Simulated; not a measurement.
# BaWO₄: crystal structure

BaWO₄, tetragonal, space group I4₁/a (No. 88), a = 5.644 Å and c = 12.682 Å. The picture shows the structure after relaxing cell and atoms with r²SCAN.

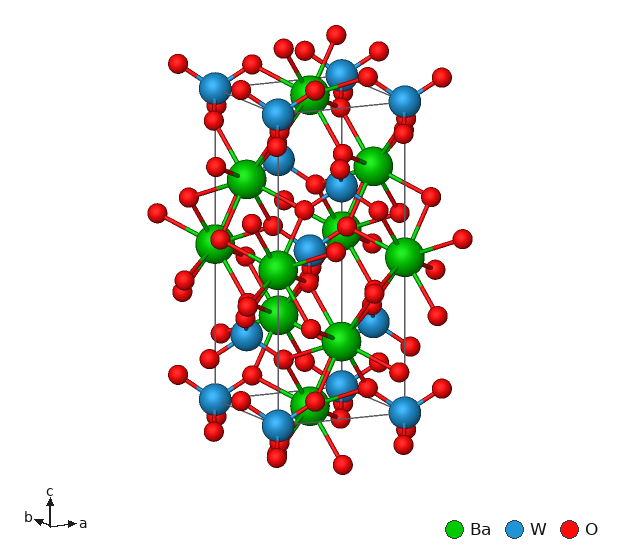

Thin lines mark the conventional cell. Atoms beyond the cell are drawn where they complete the neighbours of those inside.

## Exercises

1. How many O atoms surround each Ba, and how far away?
2. By how many O atoms is W surrounded, and in which shape?
3. And seen from O: to which atoms is it bound?

## Answers

1. Eight O, 2.75–2.79 Å away.
2. Four O, at the corners of a tetrahedron, 1.78 Å away.
3. To two Ba and one W.

Run time: 1.7 min on 4 threads of Arm Neoverse V1, shared host (cell relaxation, r2SCAN, BaWO4, 12 atoms, k-mesh 6×6×6, cutoff 500 eV).
